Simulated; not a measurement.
System: CuRhO2, space group R-3m (No. 166), 4 atoms in the cell.

```cif
data_structure
_symmetry_space_group_name_H-M 'R-3m:H'
_symmetry_Int_Tables_number 166
_cell_length_a 3.0713
_cell_length_b 3.0713
_cell_length_c 16.9148
_cell_angle_alpha 90.000
_cell_angle_beta 90.000
_cell_angle_gamma 120.000
_cell_volume 138.18
loop_
_atom_site_label
_atom_site_type_symbol
_atom_site_symmetry_multiplicity
_atom_site_Wyckoff_symbol
_atom_site_fract_x
_atom_site_fract_y
_atom_site_fract_z
_atom_site_occupancy
Cu1 Cu 3 a 0.00000 0.00000 0.00000 1
Rh1 Rh 3 b 0.66667 0.33333 0.83333 1
O1 O 6 c 0.00000 0.00000 0.89235 1
```

DFT, PBEsol, plane waves, PAW, no spin polarisation, 10×10×10 k mesh, 420 eV cutoff, Fermi-Dirac smearing of 0.03 eV.

Predict the main features of the density of states.

There is a gap; over the k points computed it is 0.71 eV (indirect; the smallest direct gap is 1.02 eV). The upper group of valence states starts about 8.6 eV under the valence-band top, with a gap beneath it; it holds about 28 electrons a cell. Within the window shown, the tallest peak of the filled states lies 1.9 eV under the valence-band top, at about 11 states per eV and cell.

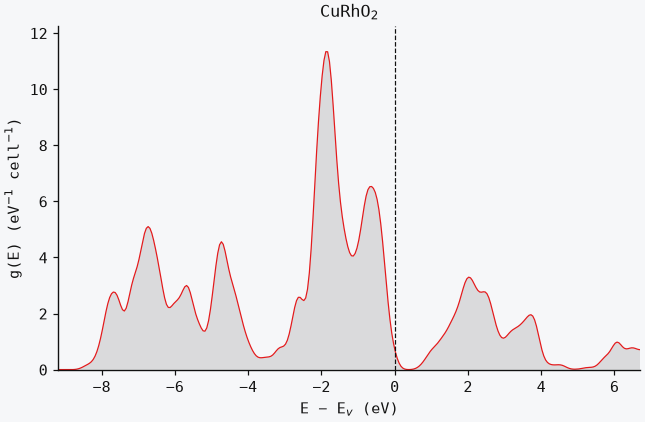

Density of states. Energies are counted from the top of the valence band. The curve is built from the levels of the k mesh with Gaussians 0.3 eV wide, which also blur the band edges.

Run time: the PBEsol single point behind this (4 atoms in its input) took 3.3 s of wall time on 2 threads of AMD EPYC 7R13 (Zen 3). The command was `dft run input.yaml --threads 2 --pin off --max-ram 20275MiB --backend cpu --events-out ev --progress --plain --runs-dir out`. The host was shared, so the time is rough. The program was a development build.
